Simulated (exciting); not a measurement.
Two BSE runs for the O K edge of AlBiO3, space group Pm-3m. Run A: exciting, all-electron LAPW+lo, LDA, exchange and screened direct term (singlet BSE), 4×4×4 shifted k points, 21 conduction bands, |G+q| up to 3 bohr⁻¹, full RPA screening with nempty = 44, Lorentzian half width 0.45 eV. Run B has a fault in its input.

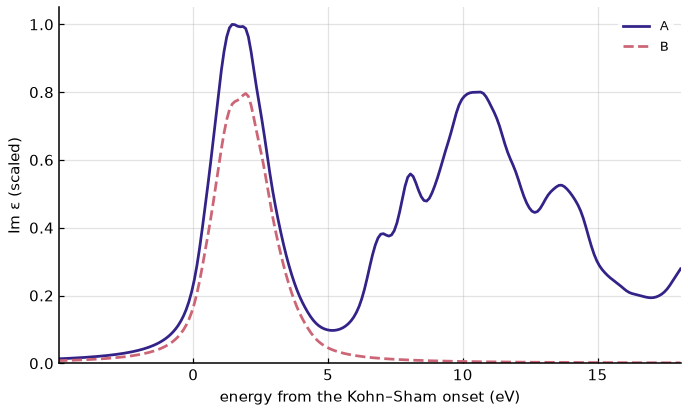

Energy from the Kohn–Sham onset, core level to the lowest empty state found on the meshes used; one zero for both, scaled to A's maximum.

Question: What most likely went wrong in run B?

Far too few conduction bands in the BSE (conduction bands from 21 to 3). The spectrum differs from run A by 78 % r.m.s. The highest maximum lies at 1.9 eV (0.80), against 1.4 eV (1.00). Transitions to the missing bands are absent and can't mix into the lines that are left. Other settings could leave a like mark; this is the change that was made.

What the underlying runs cost (exciting, LDA, LAPW, AlBiO3, 5 atoms, k-mesh 4×4×4), all on 4 MPI ranks of Intel Xeon at 2.50GHz (Skylake/Cascade Lake), shared host:

| run | empty bands | wall time |
| --- | --- | --- |
| SCF | – | 98 s |
| core-level BSE | 21 | 29 min |
| core-level BSE, from stored matrix elements (altered settings) | 3 | 4.3 min |

Each time is that of one step. Some steps read the files of earlier runs, which need not all be listed here.

[Hosts, paths, dates, database ids (printed as entryN), source tags and the programs' standing remarks are cut or masked in the printed files.]
